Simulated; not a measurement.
# Atoms in Cs₃IO

Cs₃IO, hexagonal, space group P6₃/mmc (No. 194), with a = 8.304 Å and c = 7.303 Å. This is the relaxed structure, by PBE.

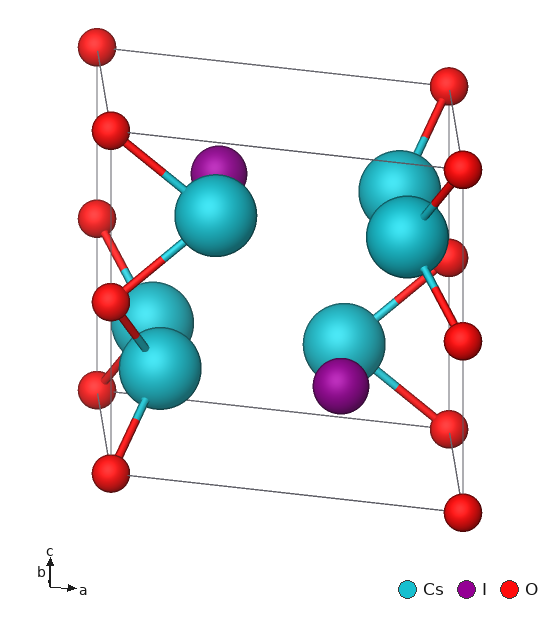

The frame is the conventional cell.

Each Cs has two O neighbours, 2.85 Å away. Each O is bound to six Cs.

With 2 formula units in a cell of 436.2 Å³ the density is 4.12 g/cm³. The structure is taken as given: this run doesn't tell whether it is the form that the compound takes at room conditions.

Measured cost: 48 s on 1 thread of AMD EPYC 9R45 (Zen 5), shared host (cell relaxation, PBE, Cs3IO, 10 atoms, k-mesh 4×4×4, cutoff 420 eV).
